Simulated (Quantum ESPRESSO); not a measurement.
# Neighbours in Fe₂CdO₄, shell by shell

Fe₂CdO₄, cubic, space group Fd3̄m (No. 227), with a = 8.634 Å. This is the relaxed structure, by LDA+U in Quantum ESPRESSO.

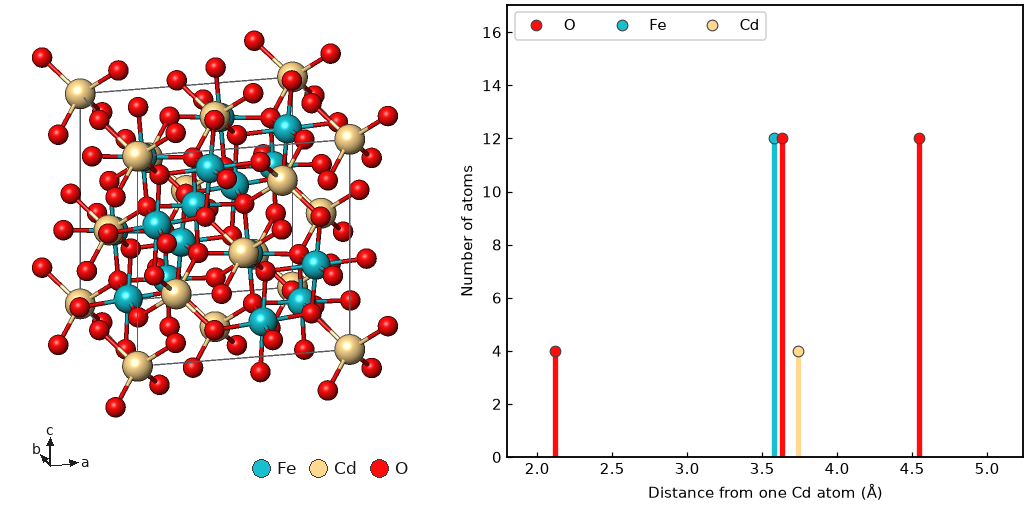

Counting outward from one Cd, the atoms come in shells: 4 O at 2.12 Å, 12 Fe at 3.58 Å, 12 O at 3.63 Å and 4 Cd at 3.74 Å. These are the distances at which a pair distribution function of the crystal peaks. The nearest other Cd atoms lie 3.74 Å away, 1.76 times as far as the first shell.

| distance (Å) | element | atoms |
| --- | --- | --- |
| 2.118 | O | 4 |
| 3.579 | Fe | 12 |
| 3.631 | O | 12 |
| 3.739 | Cd | 4 |
| 4.543 | O | 12 |

The structure is taken as given: this run doesn't tell whether it is the form that the compound takes at room conditions.

Run time: 8.8 min on 4 MPI ranks of Arm Neoverse V2, shared host (Quantum ESPRESSO's pw.x, cell relaxation, LDA+U, spin-polarised, CdFe2O4, 14 atoms, k-mesh 4×4×4, cutoff 612.3 eV).

[This study's Quantum ESPRESSO runs used version 7.5.]
